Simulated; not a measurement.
# GaAs (F-43m) under biaxial strain in the (001) plane

Aim: how do the optical modes of GaAs (F-43m) shift and split under this strain?

Calculated with an electronic-structure code; DFT PBE, scalar-relativistic, plane waves, PAW; PAW set soft_1.

**1. The structure**

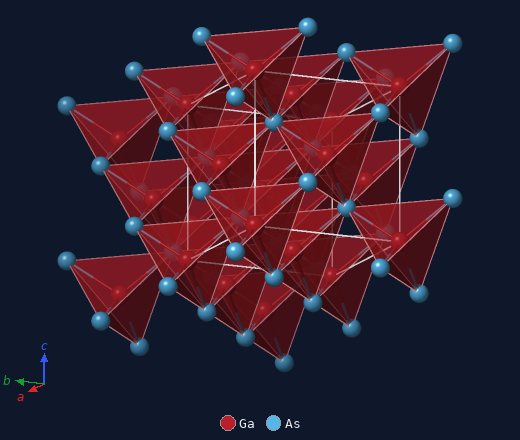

The cell as given, from a free direction (gallium red, arsenic blue). 2×1×1 cells are drawn. This picture shows the conventional cell, with its axes. Some periodic images of atoms are drawn too.

**2. Bringing the structure to rest**

The cell and atoms are relaxed, since residual forces and stress would shift the frequencies.

input.yaml reads:

```yaml
crystal:
  lattice:
    - [0.0, 2.82685, 2.82685]
    - [2.82685, 0.0, 2.82685]
    - [2.82685, 2.82685, 0.0]
  atoms:
    - { symbol: Ga, position: [0.0, 0.0, 0.0] }
    - { symbol: As, position: [0.75, 0.75, 0.75] }
kpoints:
  mp_grid: { grid: [12, 12, 12] }
hamiltonian:
  xc: pbe
  pseudopotentials: { kind: paw, paw: { folder: soft_1 } }
scf:
  occupations: { method: gaussian, width: 0.02 }
output:
  forces: true
  stress: true
  eigenvalues: true
  write_density: true
  write_potential: true
  elf: true
  volumetric_format: npy
relax:
  adjacent_minimum: "off"
  f_tol: 0.005
  max_steps: 80
  cell: { stress_tol: 0.05 }
```

Command:

```
$ dft run input.yaml --threads 4 --pin off --max-ram 10240MiB --backend cpu --events-out ev --progress --plain --runs-dir out
```

Numbers of over 12 decimals in the logs are rounded to 6 here.

Log:

```text
Engine: dft, aarch64-unknown-linux-gnu
Pseudopotentials: kind: paw
Pseudopotential: Ga, paw, valence charge 13, recommended cutoff 420 eV (normal), soft_1/Ga.paw
Pseudopotential: As, paw, valence charge 15, recommended cutoff 420 eV (normal), soft_1/As.paw
Functional definition: PBE
  parameter kappa = 0.804
  parameter beta = 0.066725
  exchange = pbe_x(kappa = kappa, mu = beta*pi^2/3)
  correlation = pbe_c(beta = beta)
Crystal: 2 atoms, lattice volume = 45.179 Å³
Basis set: ecut = 420 eV, 893 PW (Γ), exchange–correlation on 54×54×54 points (8 copies of the dense FFT grid, shifted against one another)
Bands: 18, of which v1, the nominal top of the filled ones, is band 14 counted from 1 (13 counted from 0)
Symmetry: 24 space group operations
Space group: F-43m (ITA 216), of the structure as read, at distance tolerance 3.6e-5 Å
k-points: 72 of 1728 (time reversal used)
Non-local potential: Ga, projectors of the file, l = 0: 2, l = 1: 2, l = 2: 3, l = 3: 1
Non-local potential: As, projectors of the file, l = 0: 2, l = 1: 2, l = 2: 3, l = 3: 1
PAW form: soft (Blöchl's): semilocal exchange-correlation on the pseudo side does not see the compensation charge
PAW one-centre angular grid: Ga, 590 points (default); XC on 64 Gauss nodes
PAW one-centre angular grid: As, 590 points (default); XC on 64 Gauss nodes
Initial density: superposition of atomic densities (chi_scale 0.1, normalization cell, long waves kept (reshape's long-wave potential 0.00 eV rms))
Initial wavefunctions: pseudopotential atomic-orbital guess
Functional: x = pbe(κ = 0.804, μ = 0.219515), c = pbe(β = 0.066725)
SCF iter   1: F=—  HF=-8639.935733 eV  |F-HF|=—  |Δ(HF+E_count)|=         —  Δρ=4.37e-2  dr2=4.80e-1  ethr=3.10e-3  ⟨swp⟩=6.0  Hψ=6211  notcnv=0
preconditioner: auto → none  [insulator: Δε(μ)=0.521 eV  Ē_g=15.729 eV  σ=0.020 eV  W_gap=1.00  n_scr=14 (ndim 8)  ℏωp=23.4 eV  f_vac=0.001  D(μ)=0.00/eV (n_scr^D=0)  ε∞_Penn≈3.2]
SCF iter   2: F=—  HF=-8639.864176 eV  |F-HF|=—  |Δ(HF+E_count)|=   7.16e-2  Δρ=1.87e-2  dr2=8.86e-2  ethr=1.72e-3  ⟨swp⟩=2.0  Hψ=2160  notcnv=0
SCF iter   3: F=—  HF=-8639.858655 eV  |F-HF|=—  |Δ(HF+E_count)|=   5.52e-3  Δρ=6.01e-3  dr2=9.40e-3  ethr=3.16e-4  ⟨swp⟩=2.1  Hψ=2252  notcnv=0
SCF iter   4: F=—  HF=-8639.850855 eV  |F-HF|=—  |Δ(HF+E_count)|=   7.80e-3  Δρ=9.09e-4  dr2=1.30e-4  ethr=3.36e-5  ⟨swp⟩=2.7  Hψ=2306  notcnv=0
SCF iter   5: F=—  HF=-8639.850944 eV  |F-HF|=—  |Δ(HF+E_count)|=   8.85e-5  Δρ=2.39e-4  dr2=1.88e-5  ethr=4.63e-7  ⟨swp⟩=2.0  Hψ=2304  notcnv=0
SCF iter   6: F=—  HF=-8639.850943 eV  |F-HF|=—  |Δ(HF+E_count)|=   4.78e-7  Δρ=6.93e-5  dr2=1.19e-6  ethr=6.73e-8  ⟨swp⟩=2.0  Hψ=2304  notcnv=0
SCF iter   7: F=-8639.850943 eV  HF=-8639.850943 eV  |F-HF|=2.23e-8  |Δ(HF+E_count)|=   1.64e-7  Δρ=1.07e-5  dr2=3.55e-8  ethr=3.57e-10  ⟨swp⟩=9.8  Hψ=11335  notcnv=0
SCF 1 converged in 7 iterations: F = -8639.850943 eV  dr2 = 3.55e-8
  Residual-converged pass: ⟨swp⟩=1.0  Hψ=1585  notcnv=0  max |occ|·‖R‖ = 7.1e-9 eV (tolerance 1.0e-8 eV)  dr2=3.55e-8  dr2_onsite=7.65e-8  max |Δocc| = 1.7e-83
  greatest PAW one-centre occupation: 0.999 electrons in one spin orbital (limit 2), on the As atom at site 1 (counted from 0), in its partial waves of l = 2
relax step   1: F+E_penalty+E_count = -8639.85094345 eV  Δ(F+E_penalty+E_count) = +0.000e0 eV  max|allowed force component| = 2.638e-18 eV/Å  Δτ_max = 0.0000 Å  P = +3.313 GPa  Ω = 45.179 Å³  (7 SCF iters, dr2 threshold 1.00e-7 eV, accepted)
Crystal: 2 atoms, lattice volume = 46.959 Å³
Basis set: ecut = 420 eV, 941 PW (Γ), exchange–correlation on 54×54×54 points (8 copies of the dense FFT grid, shifted against one another)
Initial density: handed on by an earlier stage of this run
Initial wavefunctions: those handed on with the density
iter 1 solved again at ethr=4.81e-6 eV; its pass at ethr=3.10e-3 eV (dr2=1.35e-3 eV) is discarded
SCF iter   1: F=—  HF=-8639.871805 eV  |F-HF|=—  |Δ(HF+E_count)|=         —  Δρ=1.65e-3  dr2=1.33e-3  ethr=4.81e-6  ⟨swp⟩=2.0  Hψ=8826  notcnv=0
preconditioner: auto → none  [insulator: Δε(μ)=0.236 eV  Ē_g=15.274 eV  σ=0.020 eV  W_gap=1.00  n_scr=14 (ndim 8)  ℏωp=23.0 eV  f_vac=0.101  D(μ)=0.00/eV (n_scr^D=0)  ε∞_Penn≈3.3]
SCF iter   2: F=—  HF=-8639.871809 eV  |F-HF|=—  |Δ(HF+E_count)|=   3.51e-6  Δρ=7.07e-4  dr2=2.27e-4  ethr=4.73e-6  ⟨swp⟩=2.0  Hψ=1944  notcnv=0
SCF iter   3: F=—  HF=-8639.871882 eV  |F-HF|=—  |Δ(HF+E_count)|=   7.28e-5  Δρ=2.23e-4  dr2=1.43e-5  ethr=8.12e-7  ⟨swp⟩=2.3  Hψ=2287  notcnv=0
SCF iter   4: F=—  HF=-8639.871868 eV  |F-HF|=—  |Δ(HF+E_count)|=   1.35e-5  Δρ=5.43e-5  dr2=9.56e-7  ethr=5.10e-8  ⟨swp⟩=2.0  Hψ=2304  notcnv=0
SCF iter   5: F=-8639.871869 eV  HF=-8639.871869 eV  |F-HF|=1.47e-7  |Δ(HF+E_count)|=   1.09e-6  Δρ=1.85e-5  dr2=1.89e-7  ethr=7.14e-10  ⟨swp⟩=10.8  Hψ=12175  notcnv=0
SCF 2 converged in 5 iterations: F = -8639.871869 eV  dr2 = 1.89e-7
  Residual-converged pass: ⟨swp⟩=1.0  Hψ=1588  notcnv=0  max |occ|·‖R‖ = 7.0e-9 eV (tolerance 1.0e-8 eV)  dr2=1.89e-7  dr2_onsite=1.91e-7  max |Δocc| = 4.3e-26
relax step   2: F+E_penalty+E_count = -8639.87186905 eV  Δ(F+E_penalty+E_count) = -2.093e-2 eV  max|allowed force component| = 4.536e-18 eV/Å  Δτ_max = 0.0000 Å  P = +0.617 GPa  Ω = 46.959 Å³  energy of the carried Pulay correction = -3.656e-4 eV  (5 SCF iters, dr2 threshold 2.00e-7 eV, accepted)
Crystal: 2 atoms, lattice volume = 47.386 Å³
iter 1 solved again at ethr=2.53e-7 eV; its pass at ethr=3.10e-3 eV (dr2=7.08e-5 eV) is discarded
SCF iter   1: F=—  HF=-8639.872669 eV  |F-HF|=—  |Δ(HF+E_count)|=         —  Δρ=3.91e-4  dr2=7.26e-5  ethr=2.53e-7  ⟨swp⟩=3.3  Hψ=8569  notcnv=0
preconditioner: auto → none  [insulator: Δε(μ)=0.168 eV  Ē_g=15.247 eV  σ=0.020 eV  W_gap=1.00  n_scr=14 (ndim 8)  ℏωp=22.9 eV  f_vac=0.097  D(μ)=0.00/eV (n_scr^D=0)  ε∞_Penn≈3.3]
SCF iter   2: F=—  HF=-8639.872667 eV  |F-HF|=—  |Δ(HF+E_count)|=   1.79e-6  Δρ=1.64e-4  dr2=1.25e-5  ethr=2.53e-7  ⟨swp⟩=2.0  Hψ=1944  notcnv=0
SCF iter   3: F=—  HF=-8639.872672 eV  |F-HF|=—  |Δ(HF+E_count)|=   4.78e-6  Δρ=6.26e-5  dr2=1.20e-6  ethr=4.45e-8  ⟨swp⟩=2.0  Hψ=1945  notcnv=0
SCF iter   4: F=-8639.872671 eV  HF=-8639.872671 eV  |F-HF|=5.31e-8  |Δ(HF+E_count)|=   7.40e-7  Δρ=1.34e-5  dr2=5.98e-8  ethr=7.14e-10  ⟨swp⟩=11.7  Hψ=12312  notcnv=0
SCF 3 converged in 4 iterations: F = -8639.872671 eV  dr2 = 5.98e-8
relax step   3: F+E_penalty+E_count = -8639.87267127 eV  Δ(F+E_penalty+E_count) = -8.022e-4 eV  max|allowed force component| = 4.789e-18 eV/Å  Δτ_max = 0.0000 Å  P = +0.052 GPa  Ω = 47.386 Å³  energy of the carried Pulay correction = -4.512e-4 eV  (4 SCF iters, dr2 threshold 2.00e-7 eV, accepted)
[...]
relax step   4: F+E_penalty+E_count = -8639.87267006 eV  Δ(F+E_penalty+E_count) = +1.207e-6 eV  max|allowed force component| = 9.035e-18 eV/Å  Δτ_max = 0.0000 Å  P = +0.001 GPa  Ω = 47.426 Å³  energy of the carried Pulay correction = -4.592e-4 eV  (4 SCF iters, dr2 threshold 6.82e-9 eV, accepted)
Basis set: ecut = 420 eV, 941 PW (Γ), exchange–correlation on 60×60×60 points (8 copies of the dense FFT grid, shifted against one another)
Initial wavefunctions: pseudopotential atomic-orbital guess (no wavefunctions were taken with the density)
iter 1 solved again at ethr=3.91e-7 eV; its pass at ethr=3.10e-3 eV (dr2=1.10e-4 eV) is discarded
SCF iter   1: F=—  HF=-8639.871148 eV  |F-HF|=—  |Δ(HF+E_count)|=         —  Δρ=3.97e-4  dr2=2.34e-6  ethr=3.91e-7  ⟨swp⟩=3.0  Hψ=9293  notcnv=0
preconditioner: auto → none  [insulator: Δε(μ)=0.162 eV  Ē_g=15.249 eV  σ=0.020 eV  W_gap=1.00  n_scr=14 (ndim 8)  ℏωp=22.9 eV  f_vac=0.093  D(μ)=0.00/eV (n_scr^D=0)  ε∞_Penn≈3.3]
SCF iter   2: F=—  HF=-8639.872645 eV  |F-HF|=—  |Δ(HF+E_count)|=   1.50e-3  Δρ=2.02e-4  dr2=8.57e-7  ethr=8.37e-9  ⟨swp⟩=2.0  Hψ=1950  notcnv=0
SCF iter   3: F=—  HF=-8639.873107 eV  |F-HF|=—  |Δ(HF+E_count)|=   4.61e-4  Δρ=4.37e-5  dr2=1.35e-7  ethr=3.06e-9  ⟨swp⟩=2.0  Hψ=1944  notcnv=0
SCF iter   4: F=—  HF=-8639.873128 eV  |F-HF|=—  |Δ(HF+E_count)|=   2.14e-5  Δρ=8.57e-6  dr2=7.49e-9  ethr=4.84e-10  ⟨swp⟩=2.0  Hψ=1944  notcnv=0
SCF iter   5: F=—  HF=-8639.873129 eV  |F-HF|=—  |Δ(HF+E_count)|=   6.13e-7  Δρ=9.84e-7  dr2=2.31e-10  ethr=2.67e-11  ⟨swp⟩=2.0  Hψ=1944  notcnv=0
SCF iter   6: F=-8639.873129 eV  HF=-8639.873129 eV  |F-HF|=6.00e-11  |Δ(HF+E_count)|=   6.19e-9  Δρ=1.97e-7  dr2=1.50e-11  ethr=1.00e-12  ⟨swp⟩=4.0  Hψ=6113  notcnv=0
SCF 5 converged in 6 iterations: F = -8639.873129 eV  dr2 = 1.50e-11
relax step   5: F+E_penalty+E_count = -8639.87312884 eV  Δ(F+E_penalty+E_count) = -4.588e-4 eV  max|allowed force component| = 9.017e-18 eV/Å  Δτ_max = 0.0000 Å  P = +0.001 GPa  Ω = 47.426 Å³  stress off target by 8.47e-4 GPa  SCF on the basis re-selected at this cell (its energy is not comparable with the rows above)  (6 SCF iters)
basis re-selected at this cell: Δ(F+E_penalty+E_count) = -4.588e-4 eV, ΔP = -0.000 GPa vs the last step (what re-selecting the basis moved, of the pressure what is left beyond the Pulay correction that the steps carried, after the strain that the cell walked since its last selection, with what the two solves' SCF thresholds leave and, on support functions, any second-order correction that the steps lacked; it is no measure of the basis error at this ecutwfc). The dense FFT grid was sized anew with the basis: this SCF ran on 30×30×30 points, the steps before it on 27×27×27, so part of this shift can come from that change (see relax.cell in the input reference). [rest of the remark cut]
SCF converged after 6 iterations
Free energy (F): -8639.873129 eV
Harris-Foulkes:  -8639.873129 eV  (|F-HF|=6.00e-11)
Internal energy: -8639.873129 eV  (E = F + TS)
E sigma→0 (E₀):  -8639.873129 eV
Fermi energy:    7.374947 eV
--- Per-component energies (eV) ---
  E_band       = -334.453525
  E_kinetic    = 208.616799
  E_local      = -3728.551953  (includes V_loc(G=0)·N_el)
  E_nonlocal   = -486.473316
  E_hartree    = 2159.992160
  E_xc         = -133.350007
  E_vxc        = -129.210230  (∫ρ·V_xc dr)
  E_paw        = -4004.680578  (= ΣΔE_a)
  E_vpaw       = -518.818861  (= ΣTr[D̂ρ^β])
  E_aug_tail   = -0.000233  (compensation charges beyond the density's cutoff)
  E_ewald      = -2655.426001
  E_smearing   = -0.000000  (= −TS)
  E_closure    = 0.000000  (closes the sum)
  Σ components = -8639.873129   (vs F -8639.873129, Δ=0.00e0)
--- Forces (eV/Å), atoms counted from 1 ---
  atom   1  Ga    -0.00000000    -0.00000000    -0.00000000
  atom   2  As     0.00000000     0.00000000     0.00000000
  max |Σ_I F_I| component: 1.48e-17 eV/Å
--- Stress (GPa, compression-positive) ---
        0.000847       0.000000       0.000000
       -0.000000       0.000847       0.000000
        0.000000       0.000000       0.000847
  P = ⅓ Tr σ = 0.0008 GPa (0.008 kbar)
--- Band table (eV; the first three rows and the last of 72) ---
  k-point 0: bands = [... 10 lower, -5.0960, 7.2929, 7.2929, 7.2929, 7.4543, 11.0194, 11.0194, 11.0194]
  k-point 1: bands = [... 10 lower, -5.0199, 6.0126, 7.1884, 7.1884, 8.4032, 11.1447, 11.1773, 11.1773]
  k-point 2: bands = [... 10 lower, -4.7982, 4.5938, 6.9405, 6.9405, 8.7317, 11.5350, 11.5350, 11.8328]
  k-point 71: bands = [... 10 lower, -2.7578, 0.8730, 3.9856, 4.1772, 11.6894, 11.9908, 12.5541, 13.3222]
--- Relaxed structure (4 steps of the walk, 4 accepted, 1 SCFs on fresh bases) ---
  F+E_penalty+E_count = -8639.87312884 eV   max|allowed force component| = 9.017e-18 eV/Å   (the final SCF, on the basis selected at the relaxed cell)
  cell:  # Å, volume = 47.4256 Å³
    - [0, 2.872947, 2.872947]
    - [2.872947, 0, 2.872947]
    - [2.872947, 2.872947, 0]
  atoms:
    - { symbol: Ga, position: [0, 0, 0] }
    - { symbol: As, position: [0.750000, 0.750000, 0.750000] }
```

The job ended after 9.6 s (4 threads of Arm Neoverse V1, shared host; peak memory 0.44 GiB; 36 s of CPU time).

The steps of the relaxation:

| step | energy less that of the first step (eV) | largest force component (eV/Å) | pressure (GPa) | volume (Å³) |
| --- | --- | --- | --- | --- |
| 1 | 0.0000 | 0.0000 | 3.31 | 45.18 |
| 2 | -0.0209 | 0.0000 | 0.62 | 46.96 |
| 3 | -0.0217 | 0.0000 | 0.05 | 47.39 |
| 4 | -0.0217 | 0.0000 | 0.00 | 47.43 |
| 5* | -0.0222 | 0.0000 | 0.00 | 47.43 |

Relaxation steps marked * repeat the geometry before them on a plane-wave basis chosen anew for their cell, so energy and pressure can jump there.

Forces are held to the 24 operations that the run works with; a distortion that breaks them can't arise in this run.

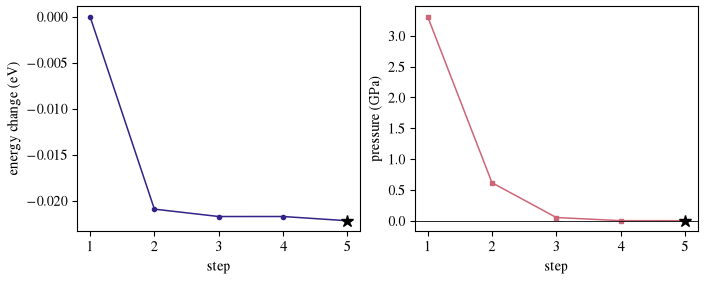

Energy and pressure along the relaxation. Stars mark steps on a basis chosen anew.

```csv
"conventional cell, symmetrised",before,after,change
a (Å),5.654,5.746,+1.6 %
b (Å),5.654,5.746,+1.6 %
c (Å),5.654,5.746,+1.6 %
volume (Å³/atom),22.59,23.71,+5.0 %
```

Final coordinates:

```cif
data_structure
_symmetry_space_group_name_H-M 'P 1'
_symmetry_Int_Tables_number 1
_cell_length_a 4.0630
_cell_length_b 4.0630
_cell_length_c 4.0630
_cell_angle_alpha 60.000
_cell_angle_beta 60.000
_cell_angle_gamma 60.000
_cell_volume 47.43
loop_
_atom_site_label
_atom_site_type_symbol
_atom_site_fract_x
_atom_site_fract_y
_atom_site_fract_z
_atom_site_occupancy
Ga1 Ga 0.00000 0.00000 0.00000 1
As2 As 0.75000 0.75000 0.75000 1
```

Numbers from this step:

- pressure: 8.47e-4 GPa
- gap on the k-mesh: 0.1614 eV
- volume per atom: 23.71 Å³

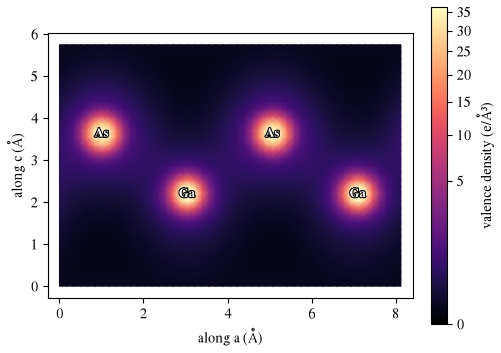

Valence density in the ac plane of a cell with a along [110], b along [-110] and c along [001] of the cube at fractional y = 0.000, with atoms of Ga and As within 0.2 Å of it. It is the smooth field of the valence electrons, not physical close to the nuclei. The map starts off the cell's origin, so that atoms lie inside it. The colour scale is stretched toward low values.

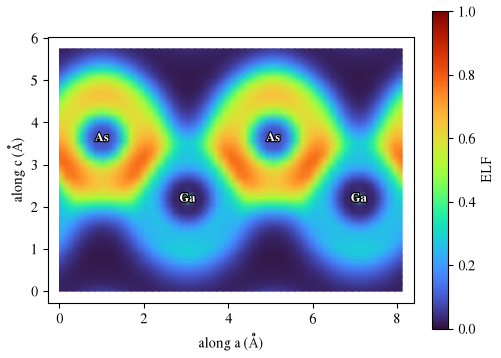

ELF in the ac plane of a cell with a along [110], b along [-110] and c along [001] of the cube at fractional y = 0.000, with atoms of Ga and As within 0.2 Å of it. It is the smooth field of the valence electrons, not physical close to the nuclei. The map starts off the cell's origin, so that atoms lie inside it.

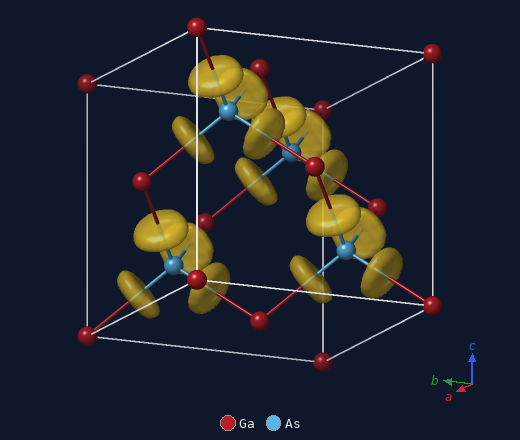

Surface of ELF = 0.7. Bonds to atoms that aren't drawn are left out.

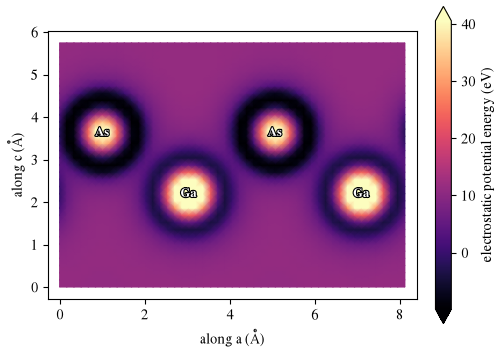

Electrostatic potential energy in the ac plane of a cell with a along [110], b along [-110] and c along [001] of the cube at fractional y = 0.000, with atoms of Ga and As within 0.2 Å of it. With pseudopotentials it is smooth inside the atoms' cores, unlike the true potential. The map starts off the cell's origin, so that atoms lie inside it.

In this step the volume went from 22.59 to 23.71 Å³/atom.

**3. Tight relaxation**

Phonons need small forces and stress, so the relaxation is finished with tight tolerances on 12×12×12 k points.

input.yaml, the sections that differ from step 2:

```yaml
crystal:
  lattice:
    - [0.0, 2.8729471804, 2.8729471804]
    - [2.8729471804, 0.0, 2.8729471804]
    - [2.8729471804, 2.8729471804, 0.0]
  atoms:
    - { symbol: Ga, position: [0.0, 0.0, 0.0] }
    - { symbol: As, position: [0.75, 0.75, 0.75] }
output:
  forces: true
  stress: true
  eigenvalues: true
relax:
  adjacent_minimum: "off"
  f_tol: 0.001
  max_steps: 60
  cell: { stress_tol: 0.01 }
# kpoints, hamiltonian, scf: as in step 2
```

Log:

```text
[...]
Crystal: 2 atoms, lattice volume = 47.426 Å³
Basis set: ecut = 420 eV, 941 PW (Γ), exchange–correlation on 60×60×60 points (8 copies of the dense FFT grid, shifted against one another)
Bands: 18, of which v1, the nominal top of the filled ones, is band 14 counted from 1 (13 counted from 0)
Symmetry: 24 space group operations
[...]
k-points: 72 of 1728 (time reversal used)
[...]
k-point 71: bands = [... 10 lower, -2.7578, 0.8730, 3.9856, 4.1772, 11.6894, 11.9908, 12.5541, 13.3222]
--- Relaxed structure (1 steps of the walk, 1 accepted, 1 SCFs on fresh bases) ---
[...]
cell:  # Å, volume = 47.4256 Å³
    - [0.0, 2.8729471804, 2.8729471804]
    - [2.8729471804, 0.0, 2.8729471804]
    - [2.8729471804, 2.8729471804, 0.0]
  atoms:
    - { symbol: Ga, position: [0.0, 0.0, 0.0] }
    - { symbol: As, position: [0.75, 0.75, 0.75] }
[key lines of the parts left out:]
SCF converged after 6 iterations
Free energy (F): -8639.873129 eV
Fermi energy:    7.374946 eV
P = ⅓ Tr σ = 0.0009 GPa (0.009 kbar)
```

It took 4.5 s on 4 threads; peak memory 0.42 GiB.

Little changed from the start: no atom moved by 0.005 Å and no cell edge by 0.1 %.

Numbers from this step:

```
pressure : 8.57e-4 GPa
```

The forces vanish by symmetry and the pressure is 0.001 GPa, within the tolerances set. The cell now holds 23.71 Å³/atom.

(Part 1 of 2 ends here.)

[Logs are printed without paths, hosts, clocks, repeated set-up lines and the standing remarks that a program may print on its own settings, such as how far it seeks lower states.]

[Hosts, paths, dates, database ids (printed as entryN), source tags and the programs' standing remarks are cut or masked in the printed files.]
